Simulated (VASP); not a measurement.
**Geometry relaxation, with input and output: PtTe$_{2}$ (part 1 of 3)**

The run: geometry relaxation of PtTe$_{2}$ (slab, 12 atoms in the cell). Method and program: Kohn-Sham DFT of a periodic cell, LDA, VASP PAW LDA potentials, recommended, no spin polarisation (VASP 6.6.1).

The structure derives from an entry of the Crystallography Open Database.

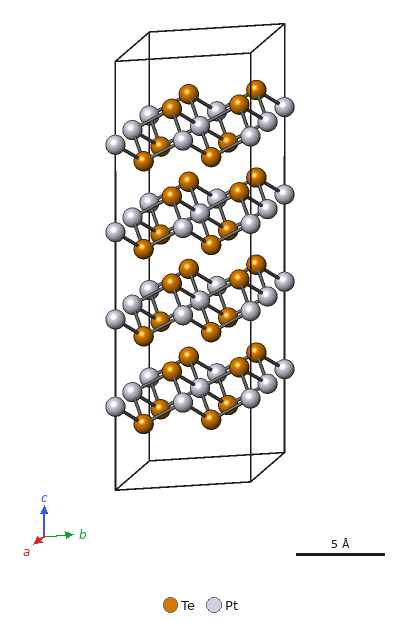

The input geometry (ball-and-stick view of the 2 × 2 repeat of the cell, with the vacuum cut short, seen slightly off an axis). An atom can appear more than once, as a periodic image. Near neighbours in the periodic cell (some may lie outside the picture): Te has 3 Pt at 2.66 to 2.68 Å; Pt has 6 Te at 2.66 to 2.68 Å.

### INCAR
```
  PREC = Accurate
  ENCUT = 600
  EDIFF = 1E-7
  ISMEAR = 0
  SIGMA = 0.03
  LREAL = False
  LASPH = True
  NELM = 80
  ALGO = Normal
  ISIF = 3
  LWAVE = False
  LCHARG = False
  GGA = CA
  IBRION = 2
  NSW = 90
  EDIFFG = -0.005
  LATTICE_CONSTRAINTS = .TRUE. .TRUE. .FALSE.
  KPAR = 4
```

### KPOINTS
```
regular mesh
0
Gamma
  9 9 1
```

### POSCAR
```
Te2Pt                                   
1.0
    4.0016153812     -0.0000000000      0.0000000000
   -2.0008076906      3.4655005771      0.0000000000
    0.0000000000      0.0000000000     36.2035000000
  Te              Pt            
     8     4
Direct
     0.6666666699999979    0.3333333300000021    0.2513265980616581
     0.3333333300000021    0.6666666699999979    0.3256709565300642
     0.6666666699999979    0.3333333300000021    0.3924002415996575
     0.3333333300000021    0.6666666699999979    0.4672527535130636
     0.6666666699999979    0.3333333300000021    0.5327472464869367
     0.3333333300000021    0.6666666699999979    0.6075997584003429
     0.6666666699999979    0.3333333300000021    0.6743290434699357
     0.3333333300000021    0.6666666699999979    0.7486734019383416
     0.0000000000000000    0.0000000000000000    0.2890071127304052
     0.0000000000000000    0.0000000000000000    0.4297526316927983
     0.0000000000000000    0.0000000000000000    0.5702473683072017
     0.0000000000000000    0.0000000000000000    0.7109928872695948
```

Machine: 4 threads of AMD EPYC (Zen 5), 450 GiB of memory available, shared host.

Command:
```bash
cat potpaw_LDA.64/Te/POTCAR potpaw_LDA.64/Pt/POTCAR > POTCAR
mpirun -np 4 vasp_std > vasp.out
```

### OSZICAR
```
N       E                     dE             d eps       ncg     rms          rms(c)
DAV:   1     0.632368873241E+03    0.63237E+03   -0.36920E+04  1248   0.154E+03
DAV:   2    -0.562381627864E+01   -0.63799E+03   -0.61911E+03  1632   0.255E+02
DAV:   3    -0.644373804277E+02   -0.58814E+02   -0.57348E+02  1472   0.783E+01
DAV:   4    -0.669685087543E+02   -0.25311E+01   -0.25005E+01  1716   0.161E+01
DAV:   5    -0.670406148442E+02   -0.72106E-01   -0.71898E-01  1728   0.304E+00    0.271E+01
DAV:   6    -0.656742124969E+02    0.13664E+01   -0.96438E+00  1336   0.171E+01    0.189E+01
DAV:   7    -0.655611206395E+02    0.11309E+00   -0.59818E+00  1360   0.141E+01    0.686E+00
DAV:   8    -0.653039547002E+02    0.25717E+00   -0.35294E+00  1536   0.113E+01    0.312E+00
DAV:   9    -0.651173703385E+02    0.18658E+00   -0.18095E+00  1548   0.777E+00    0.164E+00
DAV:  10    -0.650771099848E+02    0.40260E-01   -0.42063E-01  1424   0.341E+00    0.736E-01
DAV:  11    -0.650813347439E+02   -0.42248E-02   -0.57727E-02  1448   0.870E-01    0.564E-01
DAV:  12    -0.650804334871E+02    0.90126E-03   -0.27347E-03  1624   0.243E-01    0.443E-01
DAV:  13    -0.650797103148E+02    0.72317E-03   -0.28205E-03  1572   0.289E-01    0.203E-01
DAV:  14    -0.650796276299E+02    0.82685E-04   -0.17006E-03  1436   0.214E-01    0.910E-02
DAV:  15    -0.650796529779E+02   -0.25348E-04   -0.26560E-04  1340   0.836E-02    0.479E-02
DAV:  16    -0.650796735687E+02   -0.20591E-04   -0.31055E-05  1508   0.231E-02    0.386E-02
DAV:  17    -0.650796898126E+02   -0.16244E-04   -0.18397E-05  1484   0.213E-02    0.285E-02
DAV:  18    -0.650797063896E+02   -0.16577E-04   -0.64401E-06  1308   0.783E-03    0.158E-02
DAV:  19    -0.650797124641E+02   -0.60745E-05   -0.51817E-07  1244   0.319E-03    0.109E-02
DAV:  20    -0.650797279344E+02   -0.15470E-04   -0.19286E-06  1276   0.476E-03    0.372E-03
DAV:  21    -0.650797392093E+02   -0.11275E-04   -0.10303E-06  1264   0.274E-03    0.513E-03
DAV:  22    -0.650797442734E+02   -0.50641E-05   -0.23118E-07   916   0.136E-03    0.414E-03
DAV:  23    -0.650797501393E+02   -0.58659E-05   -0.50094E-07   944   0.116E-03    0.263E-03
DAV:  24    -0.650797518945E+02   -0.17552E-05   -0.16474E-07   888   0.134E-03    0.113E-03
DAV:  25    -0.650797521136E+02   -0.21912E-06   -0.17365E-08   684   0.460E-04    0.774E-04
DAV:  26    -0.650797525257E+02   -0.41217E-06   -0.30115E-08   792   0.657E-04    0.205E-04
DAV:  27    -0.650797526749E+02   -0.14918E-06   -0.98522E-09   688   0.272E-04    0.457E-04
DAV:  28    -0.650797527376E+02   -0.62680E-07   -0.91181E-10   636   0.210E-04
   1 F= -.65079753E+02 E0= -.65078428E+02  d E =-.650798E+02
       N       E                     dE             d eps       ncg     rms          rms(c)
DAV:   1    -0.650800109410E+02   -0.25827E-03   -0.64800E-03  1280   0.392E-01    0.119E-01
DAV:   2    -0.650798118900E+02    0.19905E-03   -0.12963E-03  1260   0.215E-01    0.732E-02
DAV:   3    -0.650797634885E+02    0.48402E-04   -0.18399E-04  1388   0.845E-02    0.389E-02
DAV:   4    -0.650797560114E+02    0.74770E-05   -0.76126E-05  1460   0.502E-02    0.246E-02
DAV:   5    -0.650797561348E+02   -0.12337E-06   -0.77321E-05  1552   0.535E-02    0.188E-02
DAV:   6    -0.650797495148E+02    0.66200E-05   -0.47115E-05  1472   0.419E-02    0.895E-03
DAV:   7    -0.650797495013E+02    0.13499E-07   -0.87185E-06  1312   0.124E-02    0.109E-02
DAV:   8    -0.650797495927E+02   -0.91409E-07   -0.76821E-07  1348   0.289E-03
   2 F= -.65079750E+02 E0= -.65078426E+02  d E =0.314492E-05
       N       E                     dE             d eps       ncg     rms          rms(c)
DAV:   1    -0.650798402068E+02   -0.90706E-04   -0.17129E-03  1280   0.201E-01    0.628E-02
DAV:   2    -0.650797842411E+02    0.55966E-04   -0.35465E-04  1264   0.113E-01    0.334E-02
DAV:   3    -0.650797705727E+02    0.13668E-04   -0.55754E-05  1404   0.473E-02    0.249E-02
DAV:   4    -0.650797679531E+02    0.26197E-05   -0.18507E-05  1456   0.242E-02    0.164E-02
DAV:   5    -0.650797685781E+02   -0.62500E-06   -0.17722E-05  1528   0.254E-02    0.125E-02
DAV:   6    -0.650797663629E+02    0.22151E-05   -0.17530E-05  1480   0.260E-02    0.471E-03
DAV:   7    -0.650797662209E+02    0.14200E-06   -0.31061E-06  1376   0.861E-03    0.504E-03
DAV:   8    -0.650797662694E+02   -0.48474E-07   -0.32875E-07   912   0.204E-03
   3 F= -.65079766E+02 E0= -.65078442E+02  d E =-.135318E-04
       N       E                     dE             d eps       ncg     rms          rms(c)
DAV:   1    -0.650797669628E+02   -0.74188E-06   -0.13898E-05  1292   0.180E-02    0.927E-03
DAV:   2    -0.650797662578E+02    0.70503E-06   -0.43959E-06  1268   0.125E-02    0.362E-03
DAV:   3    -0.650797661269E+02    0.13083E-06   -0.14710E-06  1376   0.806E-03    0.470E-03
DAV:   4    -0.650797660421E+02    0.84824E-07   -0.46189E-07   876   0.404E-03
   4 F= -.65079766E+02 E0= -.65078442E+02  d E =-.133045E-04
       N       E                     dE             d eps       ncg     rms          rms(c)
DAV:   1    -0.650797698565E+02   -0.37296E-05   -0.30756E-04  1248   0.626E-02    0.135E-02
DAV:   2    -0.650797701081E+02   -0.25154E-06   -0.13544E-05  1312   0.182E-02    0.531E-03
DAV:   3    -0.650797700802E+02    0.27891E-07   -0.46498E-06  1584   0.135E-02    0.339E-03
DAV:   4    -0.650797698367E+02    0.24352E-06   -0.17347E-06  1108   0.821E-03    0.176E-03
DAV:   5    -0.650797698178E+02    0.18905E-07   -0.22192E-07   708   0.243E-03
   5 F= -.65079770E+02 E0= -.65078445E+02  d E =-.377564E-05
```

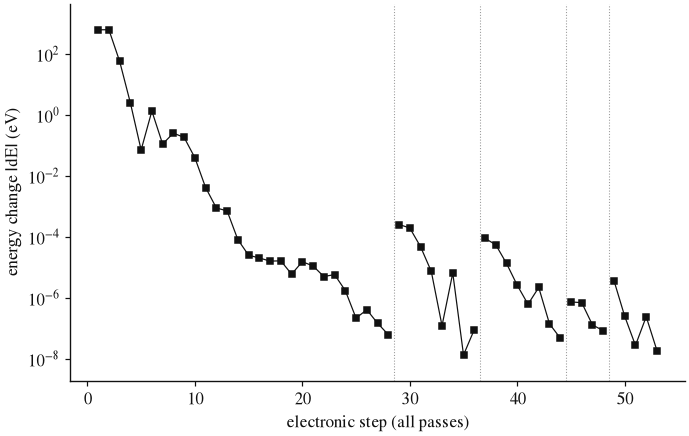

Convergence of the self-consistent field: energy change |dE| against the electronic step. Each stretch between dotted lines is the SCF of one geometry step of a relaxation. The 5 ionic steps take 4 to 28 electronic steps each. The density is held fixed in the first few steps, and dE rises again when its update begins.

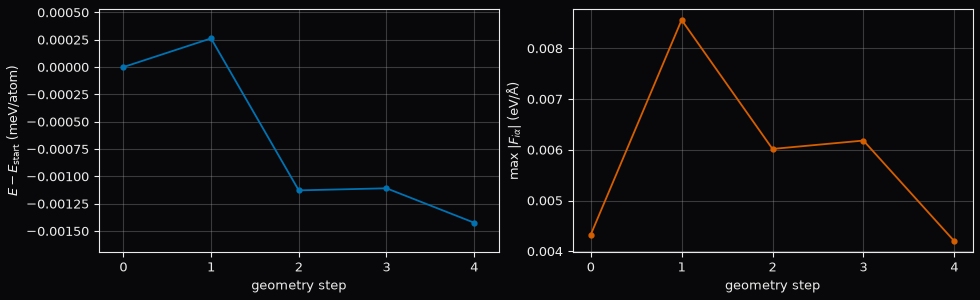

Progress of the relaxation, step by step (steps are counted from 0). Over 4 geometry steps the energy falls by next to nothing (0.0 meV per atom). Largest force component: 0.0043 eV/Å at the start, 0.0042 eV/Å at the end. The atoms keep their places (all moves are under 0.005 Å). The cell stays as it was.

### Parts of OUTCAR
```
PREC = Accurate
   ENCUT = 600
   EDIFF = 1E-7
   ISMEAR = 0
   LREAL = False
   LASPH = True
   NELM = 80
   ISIF = 3
   GGA = CA
   IBRION = 2
   NSW = 90
   EDIFFG = -0.005

 ion  position               nearest neighbor table
   1  0.667  0.333  0.251-   9 2.68   9 2.68   9 2.68   2 3.55   2 3.55   2 3.55
   2  0.333  0.667  0.326-   9 2.66   9 2.66   9 2.66   3 3.34   3 3.34   3 3.34   1 3.55   1 3.55
                             1 3.55
   3  0.667  0.333  0.392-  10 2.68  10 2.68  10 2.68   2 3.34   2 3.34   2 3.34   4 3.56   4 3.56
                             4 3.56
   4  0.333  0.667  0.467-  10 2.68  10 2.68  10 2.68   5 3.31   5 3.31   5 3.31   3 3.56   3 3.56
                             3 3.56
   5  0.667  0.333  0.533-  11 2.68  11 2.68  11 2.68   4 3.31   4 3.31   4 3.31   6 3.56   6 3.56
                             6 3.56
   6  0.333  0.667  0.608-  11 2.68  11 2.68  11 2.68   7 3.34   7 3.34   7 3.34   5 3.56   5 3.56
                             5 3.56
   7  0.667  0.333  0.674-  12 2.66  12 2.66  12 2.66   6 3.34   6 3.34   6 3.34   8 3.55   8 3.55
                             8 3.55
   8  0.333  0.667  0.749-  12 2.68  12 2.68  12 2.68   7 3.55   7 3.55   7 3.55
   9  0.000  0.000  0.289-   2 2.66   2 2.66   2 2.66   1 2.68   1 2.68   1 2.68
  10  0.000  0.000  0.430-   3 2.68   3 2.68   3 2.68   4 2.68   4 2.68   4 2.68
  11  0.000  0.000  0.570-   6 2.68   6 2.68   6 2.68   5 2.68   5 2.68   5 2.68
  12  0.000  0.000  0.711-   7 2.66   7 2.66   7 2.66   8 2.68   8 2.68   8 2.68

  LATTYP: Found a hexagonal cell.
 ALAT       =     4.0016153812
 C/A-ratio  =     9.0472213222

  Lattice vectors:

 A1 = (   4.0016153812,   0.0000000000,   0.0000000000)
 A2 = (  -2.0008076906,   3.4655005771,   0.0000000000)
 A3 = (   0.0000000000,   0.0000000000,  36.2035000000)

Analysis of symmetry for initial positions (statically):
=====================================================================
 Subroutine PRICEL returns:
 Original cell was already a primitive cell.

 Routine SETGRP: Setting up the symmetry group for a
 hexagonal supercell.

 Subroutine GETGRP returns: Found 12 space group operations
 (whereof 12 operations were pure point group operations)
 out of a pool of 24 trial point group operations.

The static configuration has the point symmetry D_3d.

Analysis of symmetry for dynamics (positions and initial velocities):
=====================================================================
 Subroutine PRICEL returns:
 Original cell was already a primitive cell.

 Routine SETGRP: Setting up the symmetry group for a
 hexagonal supercell.

 Subroutine GETGRP returns: Found 12 space group operations
 (whereof 12 operations were pure point group operations)
 out of a pool of 24 trial point group operations.

The dynamic configuration has the point symmetry D_3d.

 Subroutine INISYM returns: Found 12 space group operations
 (whereof 12 operations are pure point group operations),
 and found     1 'primitive' translations

----------------------------------------------------------------------------------------

                                     Primitive cell

  volume of cell :     502.0557

  direct lattice vectors                    reciprocal lattice vectors
     4.001615381  0.000000000  0.000000000     0.249899079  0.144279301  0.000000000
    -2.000807691  3.465500577  0.000000000     0.000000000  0.288558601  0.000000000
     0.000000000  0.000000000 36.203500000     0.000000000  0.000000000  0.027621639

  length of vectors
     4.001615381  4.001615382 36.203500000     0.288558602  0.288558601  0.027621639

  position of ions in fractional coordinates (direct lattice)
     0.666666670  0.333333330  0.251326598
     0.333333330  0.666666670  0.325670957
     0.666666670  0.333333330  0.392400242
     0.333333330  0.666666670  0.467252754
     0.666666670  0.333333330  0.532747246
     0.333333330  0.666666670  0.607599758
     0.666666670  0.333333330  0.674329043
     0.333333330  0.666666670  0.748673402
     0.000000000  0.000000000  0.289007113
     0.000000000  0.000000000  0.429752632
     0.000000000  0.000000000  0.570247368
     0.000000000  0.000000000  0.710992887

  ion indices of the primitive-cell ions
   primitive index   ion index
                 1           1
                 2           2
                 3           3
                 4           4
                 5           5
                 6           6
                 7           7
                 8           8
                 9           9
                10          10
                11          11
                12          12

----------------------------------------------------------------------------------------

 KPOINTS: regular mesh

Automatic generation of k-mesh.
 Grid dimensions read from file:
 generate k-points for:    9    9    1

 Generating k-lattice:

  Cartesian coordinates                     Fractional coordinates (reciprocal lattice)
     0.027766564  0.016031033  0.000000000     0.111111111 -0.000000000  0.000000000
     0.000000000  0.032062067  0.000000000     0.000000000  0.111111111  0.000000000
     0.000000000  0.000000000  0.027621639     0.000000000  0.000000000  1.000000000

  Length of vectors
     0.032062067  0.032062067  0.027621639

  Shift w.r.t. Gamma in fractional coordinates (k-lattice)
     0.000000000  0.000000000  0.000000000

 Subroutine IBZKPT returns following result:
 ===========================================

 Found     12 irreducible k-points:

 Following reciprocal coordinates:
            Coordinates               Weight
  0.000000  0.000000  0.000000      1.000000
  0.111111 -0.000000  0.000000      6.000000
  0.222222 -0.000000  0.000000      6.000000
  0.333333 -0.000000  0.000000      6.000000
  0.444444 -0.000000  0.000000      6.000000
  0.111111  0.111111  0.000000      6.000000
  0.222222  0.111111  0.000000     12.000000
  0.333333  0.111111  0.000000     12.000000
  0.444444  0.111111  0.000000      6.000000
  0.222222  0.222222  0.000000      6.000000
  0.333333  0.222222  0.000000     12.000000
  0.333333  0.333333  0.000000      2.000000
```

The LDA cell relaxation behind this (12 atoms in its input) took 4.5 min (wall time) on 4 MPI ranks of AMD EPYC 9R45 (Zen 5). The machine was shared, so the time is rough.
